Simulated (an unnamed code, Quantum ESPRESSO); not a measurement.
## KMgH3 (Pm-3m): potentials for phonons

Wanted: the same phonon run on KMgH3 (Pm-3m) at several levels.

Main program and level: Quantum ESPRESSO 7.5; DFT LDA, scalar-relativistic, plane waves, GBRV ultrasoft pseudopotentials.

## 1. The structure

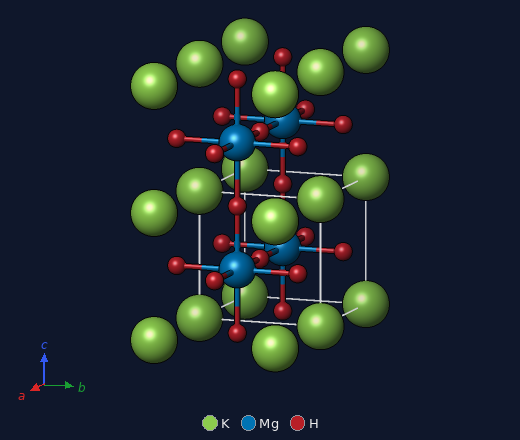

Start, viewed slightly off an axis; potassium green, magnesium blue, hydrogen red. 2×1×2 cells are drawn. Some periodic images of atoms are drawn too.

Structure file:

```
K Mg H
1.0
     4.02500    0.00000    0.00000
     0.00000    4.02500    0.00000
     0.00000    0.00000    4.02500
K Mg H
1 1 3
Direct
  0.00000 0.00000 0.00000
  0.50000 0.50000 0.50000
  0.00000 0.50000 0.50000
  0.50000 0.00000 0.50000
  0.50000 0.50000 0.00000
```

## 2. A first look

Before anything dear is run, a loose run with smearing shows whether this is a metal and how far the cell is from rest.

The input, probe.in:

```
&CONTROL
  calculation = 'scf'
  prefix      = 'x'
  outdir      = './tmp'
  pseudo_dir  = './pseudo'
  tprnfor     = .true.
  tstress     = .true.
  verbosity   = 'high'
/
&SYSTEM
  ibrav       = 1
  celldm(1)   = 7.60614765
  nat         = 5
  ntyp        = 3
  ecutwfc     = 45.0
  ecutrho     = 270.0
  occupations = 'smearing'
  smearing    = 'gaussian'
  degauss     = 0.01
/
&ELECTRONS
  conv_thr         = 1.0d-07
  mixing_beta      = 0.7
  electron_maxstep = 100
/
ATOMIC_SPECIES
 K      39.0983  K.upf
 Mg     24.3050  Mg.upf
 H       1.0080  H.upf
ATOMIC_POSITIONS crystal
 K      0.000000000   0.000000000   0.000000000
 Mg     0.500000000   0.500000000   0.500000000
 H      0.000000000   0.500000000   0.500000000
 H      0.500000000   0.000000000   0.500000000
 H      0.500000000   0.500000000   0.000000000
K_POINTS automatic
 4 4 4 0 0 0
```

Started as:

```sh
$ OMP_NUM_THREADS=1 mpirun -n 4 pw.x -nk 4 -in probe.in > probe.out
```

What it wrote:

```text
[banners, grids, parts of the stress and lines that vanish by symmetry left out]
Program PWSCF v.7.5
     bravais-lattice index     =            1
     lattice parameter (alat)  =       7.6061  a.u.
[...]
kinetic-energy cutoff     =      45.0000  Ry
     charge density cutoff     =     270.0000  Ry
     scf convergence threshold =      1.0E-07
[...]
Exchange-correlation=  SLA  PZ   NOGX NOGC
                           (   1   1   0   0   0   0   0)
[...]
48 Sym. Ops., with inversion, found
[...]
(     0          1          0      )
                  (     0          0          1      )
[...]
(  0.0000000  1.0000000  0.0000000 )
                  (  0.0000000  0.0000000  1.0000000 )
[...]
(     0         -1          0      )
                  (     0          0          1      )
[...]
( -1.0000000  0.0000000  0.0000000 )
                  (  0.0000000  1.0000000  0.0000000 )
[...]
number of k points=    10  Gaussian smearing, width (Ry)=  0.0100
[...]
End of self-consistent calculation
[...]
the Fermi energy is     4.2361 ev
!    total energy              =    -185.58688567 Ry
[...]
convergence has been achieved in   6 iterations
[...]
atom    1 type  1   force =     0.00000000    0.00000000    0.00000000
     atom    2 type  2   force =     0.00000000    0.00000000    0.00000000
     atom    3 type  3   force =     0.00000000    0.00000000    0.00000000
     atom    4 type  3   force =     0.00000000    0.00000000    0.00000000
     atom    5 type  3   force =     0.00000000    0.00000000    0.00000000
[...]
Total force =     0.000000     Total SCF correction =     0.000000
[...]
total   stress  (Ry/bohr**3)                   (kbar)     P=      -31.45
[...]
XML data file, charge density, pseudopotentials, collected wavefunctions

   JOB DONE.
```

Run time: 2.9 s. Hardware: 4 MPI ranks of Arm Neoverse V2, shared host.

Read from the output:

```
volume per atom   : 13.04 Å³
pressure          : -3.145 GPa
gap on the k-mesh : 2.055 eV
```

A gap of 2.1 eV opens on this mesh, so the crystal is taken as an insulator; the start stands at -3.1 GPa.

## 3. Relaxing the cell and atoms

The harmonic expansion starts where the forces on the atoms vanish, and stress shifts the frequencies, so cell and atoms are relaxed with tight thresholds.

The input, relax.in:

```
&CONTROL
  calculation   = 'vc-relax'
  prefix        = 'x'
  outdir        = './tmp'
  pseudo_dir    = './pseudo'
  tprnfor       = .true.
  tstress       = .true.
  forc_conv_thr = 2.0d-05
  etot_conv_thr = 1.0d-07
  nstep         = 40
/
&SYSTEM
  ibrav       = 1
  celldm(1)   = 7.60614765
  nat         = 5
  ntyp        = 3
  ecutwfc     = 45.0
  ecutrho     = 270.0
  occupations = 'fixed'
  nbnd        = 13
/
&ELECTRONS
  conv_thr         = 1.0d-11
  mixing_beta      = 0.7
  electron_maxstep = 100
/
&IONS
/
&CELL
  press_conv_thr = 0.1
/
ATOMIC_SPECIES
 K      39.0983  K.upf
 Mg     24.3050  Mg.upf
 H       1.0080  H.upf
ATOMIC_POSITIONS crystal
 K      0.000000000   0.000000000   0.000000000
 Mg     0.500000000   0.500000000   0.500000000
 H      0.000000000   0.500000000   0.500000000
 H      0.500000000   0.000000000   0.500000000
 H      0.500000000   0.500000000   0.000000000
K_POINTS automatic
 6 6 6 0 0 0
```

Started as:

```sh
$ OMP_NUM_THREADS=1 mpirun -n 4 pw.x -nk 4 -in relax.in > relax.out
```

What it wrote:

```text
[banners, grids, parts of the stress and lines that vanish by symmetry left out]
[banner, memory and clock lines left out]
Program PWSCF v.7.5

[...]
kinetic-energy cutoff     =      45.0000  Ry
     charge density cutoff     =     270.0000  Ry
     scf convergence threshold =      1.0E-11
[...]
energy convergence thresh.=      1.0E-07
     force convergence thresh. =      2.0E-05
     press convergence thresh. =      1.0E-01
     Exchange-correlation=  SLA  PZ   NOGX NOGC
                           (   1   1   0   0   0   0   0)
[...]
48 Sym. Ops., with inversion, found
[...]
number of k points=    20
[...]
c_bands:  1 eigenvalues not converged
[...]
End of self-consistent calculation
[...]
highest occupied, lowest unoccupied level (ev):     2.9197    4.9746
!    total energy              =    -185.58690929 Ry
[...]
convergence has been achieved in  13 iterations
[...]
atom    1 type  1   force =     0.00000000    0.00000000    0.00000000
     atom    2 type  2   force =     0.00000000    0.00000000    0.00000000
     atom    3 type  3   force =     0.00000000    0.00000000    0.00000000
     atom    4 type  3   force =     0.00000000    0.00000000    0.00000000
     atom    5 type  3   force =     0.00000000    0.00000000    0.00000000
     Total force =     0.000000     Total SCF correction =     0.000000
[...]
total   stress  (Ry/bohr**3)                   (kbar)     P=      -31.47
[...]
number of bfgs steps    =   0
[...]
CELL_PARAMETERS (alat=  7.60614765)
[...]
ATOMIC_POSITIONS (crystal)
K                0.0000000000        0.0000000000        0.0000000000
Mg               0.5000000000        0.5000000000        0.5000000000
H                0.0000000000        0.5000000000        0.5000000000
H                0.5000000000        0.0000000000        0.5000000000
[...]
New effective cutoffs (rho, wfc):  272.45   45.48
[...]
End of self-consistent calculation
[...]
highest occupied, lowest unoccupied level (ev):     3.0338    5.1404
!    total energy              =    -185.58829126 Ry
[...]
convergence has been achieved in   6 iterations
[...]
atom    1 type  1   force =     0.00000000    0.00000000    0.00000000
     atom    2 type  2   force =     0.00000000    0.00000000    0.00000000
     atom    3 type  3   force =     0.00000000    0.00000000    0.00000000
     atom    4 type  3   force =     0.00000000    0.00000000    0.00000000
     atom    5 type  3   force =     0.00000000    0.00000000    0.00000000
     Total force =     0.000000     Total SCF correction =     0.000000
[...]
total   stress  (Ry/bohr**3)                   (kbar)     P=      -26.37
[...]
number of bfgs steps    =   1
[...]
WARNING: bfgs curvature condition failed, Theta= 0.965
[...]
CELL_PARAMETERS (alat=  7.60614765)
[...]
ATOMIC_POSITIONS (crystal)
[...]
New effective cutoffs (rho, wfc):  276.90   46.23
[...]
End of self-consistent calculation
[...]
highest occupied, lowest unoccupied level (ev):     3.2093    5.3959
!    total energy              =    -185.58985277 Ry
[...]
convergence has been achieved in   8 iterations
[...]
atom    1 type  1   force =     0.00000000    0.00000000    0.00000000
     atom    2 type  2   force =     0.00000000    0.00000000    0.00000000
[...]
ATOMIC_POSITIONS (crystal)
[...]
New effective cutoffs (rho, wfc):  285.78   47.71
[...]
End of self-consistent calculation
[...]
highest occupied, lowest unoccupied level (ev):     3.5632    5.9118
!    total energy              =    -185.59107325 Ry
[...]
convergence has been achieved in   7 iterations
[...]
Total force =     0.000000     Total SCF correction =     0.000000
[...]
total   stress  (Ry/bohr**3)                   (kbar)     P=        0.25
[...]
number of bfgs steps    =   4
[...]
CELL_PARAMETERS (alat=  7.60614765)
[...]
ATOMIC_POSITIONS (crystal)
[...]
New effective cutoffs (rho, wfc):  285.67   47.69
[...]
End of self-consistent calculation
[...]
highest occupied, lowest unoccupied level (ev):     3.5586    5.9051
!    total energy              =    -185.59107345 Ry
[...]
convergence has been achieved in   5 iterations
[...]
Total force =     0.000000     Total SCF correction =     0.000000
[...]
total   stress  (Ry/bohr**3)                   (kbar)     P=       -0.00
[...]
number of bfgs steps    =   5
[...]
small trust_radius: resetting bfgs history
[...]
CELL_PARAMETERS (alat=  7.60614765)
[...]
ATOMIC_POSITIONS (crystal)
[...]
New effective cutoffs (rho, wfc):  285.67   47.69
[...]
End of self-consistent calculation
[...]
highest occupied, lowest unoccupied level (ev):     3.5586    5.9051
!    total energy              =    -185.59107345 Ry
[...]
convergence has been achieved in   2 iterations
[...]
atom    3 type  3   force =     0.00000000    0.00000000    0.00000000
     atom    4 type  3   force =     0.00000000    0.00000000    0.00000000
     atom    5 type  3   force =     0.00000000    0.00000000    0.00000000
     Total force =     0.000000     Total SCF correction =     0.000000
[...]
total   stress  (Ry/bohr**3)                   (kbar)     P=       -0.00
[...]
bfgs converged in   7 scf cycles and   6 bfgs steps
[...]
End of BFGS Geometry Optimization
     Final enthalpy           =    -185.5910734467 Ry
     File ./tmp/x.bfgs deleted, as requested
[...]
CELL_PARAMETERS (alat=  7.60614765)
[...]
ATOMIC_POSITIONS (crystal)
[...]
H                0.5000000000        0.0000000000        0.5000000000
H                0.5000000000        0.5000000000        0.0000000000
[...]
Final scf calculation at the relaxed structure.
[...]
kinetic-energy cutoff     =      45.0000  Ry
     charge density cutoff     =     270.0000  Ry
     scf convergence threshold =      1.0E-13
[...]
press convergence thresh. =      1.0E-01
     Exchange-correlation=  SLA  PZ   NOGX NOGC
                           (   1   1   0   0   0   0   0)
[...]
48 Sym. Ops., with inversion, found
[...]
number of k points=    20
[...]
c_bands:  1 eigenvalues not converged
     c_bands:  1 eigenvalues not converged
     c_bands:  2 eigenvalues not converged
     c_bands:  2 eigenvalues not converged
     c_bands:  1 eigenvalues not converged
[...]
End of self-consistent calculation
[...]
highest occupied, lowest unoccupied level (ev):     3.5587    5.9053
!    total energy              =    -185.59070532 Ry
[...]
convergence has been achieved in  14 iterations
[...]
atom    1 type  1   force =     0.00000000    0.00000000    0.00000000
     atom    2 type  2   force =     0.00000000    0.00000000    0.00000000
     atom    3 type  3   force =     0.00000000    0.00000000    0.00000000
     atom    4 type  3   force =     0.00000000    0.00000000    0.00000000
     atom    5 type  3   force =     0.00000000    0.00000000    0.00000000
     Total force =     0.000000     Total SCF correction =     0.000000
[...]
total   stress  (Ry/bohr**3)                   (kbar)     P=       -1.23
[...]
XML data file, charge density, pseudopotentials, collected wavefunctions
```

The job ended after 23 s (4 MPI ranks; 90 s of CPU time).

The steps of the relaxation:

```
step  energy less that of the first step (eV)  largest force (eV/Å)  pressure (GPa)  volume (Å³)
   1                                   0.0000                0.0000           -3.15        65.21
   2                                  -0.0188                0.0000           -2.64        64.17
   3                                  -0.0400                0.0000           -1.81        62.63
   4                                  -0.0559                0.0000           -0.41        60.36
   5                                  -0.0567                0.0000            0.03        59.73
   6                                  -0.0567                0.0000            0.00        59.77
   7                                  -0.0567                0.0000            0.00        59.77
   8                                  -0.0516                0.0000           -0.12        59.77
```

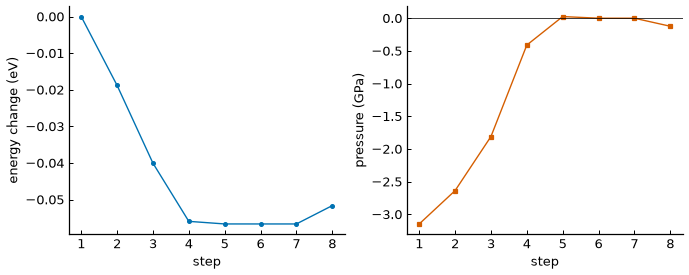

Energy and pressure along the relaxation.

```
conventional cell, symmetrised  before  after  change
                         a (Å)   4.025  3.910  -2.9 %
                         b (Å)   4.025  3.910  -2.9 %
                         c (Å)   4.025  3.910  -2.9 %
              volume (Å³/atom)   13.04  11.95  -8.3 %
```

Final coordinates:

```
CELL_PARAMETERS angstrom
3.90975 0.00000 0.00000
0.00000 3.90975 0.00000
0.00000 0.00000 3.90975
ATOMIC_POSITIONS crystal
K 0.00000 0.00000 0.00000
Mg 0.50000 0.50000 0.50000
H 0.00000 0.50000 0.50000
H 0.50000 0.00000 0.50000
H 0.50000 0.50000 0.00000
```

The last row of the table of steps is pw.x's closing run on a basis chosen anew for the final cell, so its energy can jump.

Read from the output:

```
volume per atom   : 11.95 Å³
pressure          : -0.123 GPa
gap on the k-mesh : 2.347 eV
```

The volume changes by -8.3 % from the cell with which this run began.

## 4. Ground state

The response is built on this ground state, so it is converged far tighter than an energy would need. With a gap, occupations are fixed, which also allows the response to an electric field.

The input, scf.in:

```
&CONTROL
  calculation = 'scf'
  prefix      = 'x'
  outdir      = './tmp'
  pseudo_dir  = './pseudo'
  tprnfor     = .true.
  tstress     = .true.
/
&SYSTEM
  ibrav       = 1
  celldm(1)   = 7.38835864
  nat         = 5
  ntyp        = 3
  ecutwfc     = 45.0
  ecutrho     = 270.0
  occupations = 'fixed'
  nbnd        = 13
/
&ELECTRONS
  conv_thr         = 1.0d-12
  mixing_beta      = 0.7
  electron_maxstep = 100
/
ATOMIC_SPECIES
 K      39.0983  K.upf
 Mg     24.3050  Mg.upf
 H       1.0080  H.upf
ATOMIC_POSITIONS crystal
 K      0.000000000   0.000000000   0.000000000
 Mg     0.500000000   0.500000000   0.500000000
 H      0.000000000   0.500000000   0.500000000
 H      0.500000000   0.000000000   0.500000000
 H      0.500000000   0.500000000   0.000000000
K_POINTS automatic
 6 6 6 0 0 0
```

Started as:

```sh
$ OMP_NUM_THREADS=1 mpirun -n 4 pw.x -nk 4 -in scf.in > scf.out
```

What it wrote:

```text
[banners, grids, parts of the stress and lines that vanish by symmetry left out]
[banner, memory and clock lines left out]
Program PWSCF v.7.5

[...]
kinetic-energy cutoff     =      45.0000  Ry
     charge density cutoff     =     270.0000  Ry
     scf convergence threshold =      1.0E-12
[...]
Exchange-correlation=  SLA  PZ   NOGX NOGC
                           (   1   1   0   0   0   0   0)
[...]
48 Sym. Ops., with inversion, found
[...]
number of k points=    20
[...]
End of self-consistent calculation
[...]
highest occupied, lowest unoccupied level (ev):     3.5587    5.9053
!    total energy              =    -185.59070532 Ry
[...]
convergence has been achieved in  14 iterations
[...]
atom    1 type  1   force =     0.00000000    0.00000000    0.00000000
     atom    2 type  2   force =     0.00000000    0.00000000    0.00000000
     atom    3 type  3   force =     0.00000000    0.00000000    0.00000000
     atom    4 type  3   force =     0.00000000    0.00000000    0.00000000
     atom    5 type  3   force =     0.00000000    0.00000000    0.00000000
     Total force =     0.000000     Total SCF correction =     0.000000
[...]
total   stress  (Ry/bohr**3)                   (kbar)     P=       -1.23
[...]
XML data file, charge density, pseudopotentials, collected wavefunctions
```

The job ended after 4.2 s (4 MPI ranks; 16 s of CPU time).

The cell stands at -0.12 GPa, close enough for phonons.

[end of part 1 of 4]

[Host names and launcher messages were left out of these logs when they were recorded.]

[Logs are printed without paths, hosts, clocks, repeated set-up lines and the standing remarks that a program may print on its own settings, such as how far it seeks lower states.]

[Hosts, paths, dates, database ids (printed as entryN), source tags and the programs' standing remarks are cut or masked in the printed files.]
